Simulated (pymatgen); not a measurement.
# Ba₂Mn₂Se₂OF₂ seen with X-rays and with neutrons

Ba₂Mn₂Se₂OF₂, tetragonal, space group I4/mmm (No. 139); a = 4.320 Å and c = 20.020 Å (computed by DFT). Both patterns were computed from this one structure by kinematic theory, for Cu Kα₁ radiation (1.5406 Å) and neutrons of 1 Å (nuclear scattering alone). The axis d doesn’t depend on the wavelength, so lines of the same planes stand at the same place.

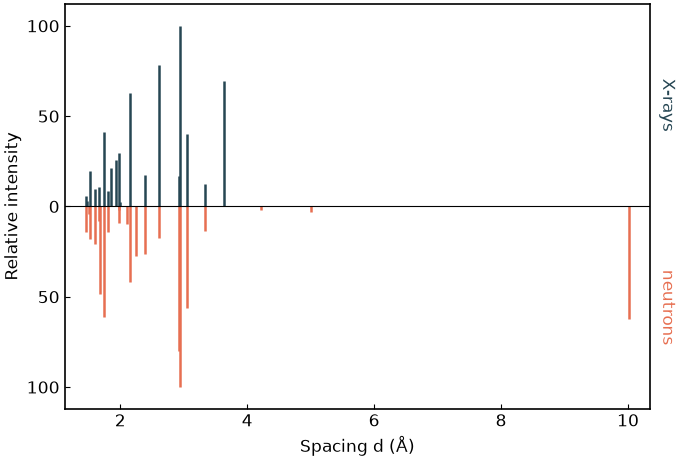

(105), at d = 2.937 Å, is the strongest line with both in the range shown. (112) goes from 17 % with X-rays to 80 % with neutrons. (114) goes from 78 % with X-rays to 18 % with neutrons. X-rays scatter from electrons, so Ba with 56 of them outweighs O with 8, and the atoms' scattering falls off towards small d. Neutrons scatter from nuclei, without such a fall-off, and with scattering lengths that have nothing to do with the number of electrons: 5.1 fm for Ba, 8.0 fm for Se, −3.7 fm for Mn, 5.7 fm for F and 5.8 fm for O. The negative sign of Mn means a phase opposite to that of the other nuclei. The X-ray pattern was computed with the atoms at rest, the neutron pattern with B factors of 1.3 to 2.1 Å². Both patterns are scaled to their strongest line in the range shown, and some weak lines are left out. The run says nothing on whether this crystal structure is the stable one.

Measured cost of the runs behind these results (pymatgen, Ba2Mn2Se2OF2), all on 1 thread of Arm Neoverse V1, shared host:

| run | wall time |
| --- | --- |
| X-ray powder pattern | 1.7 s |
| neutron powder pattern | 1.5 s |
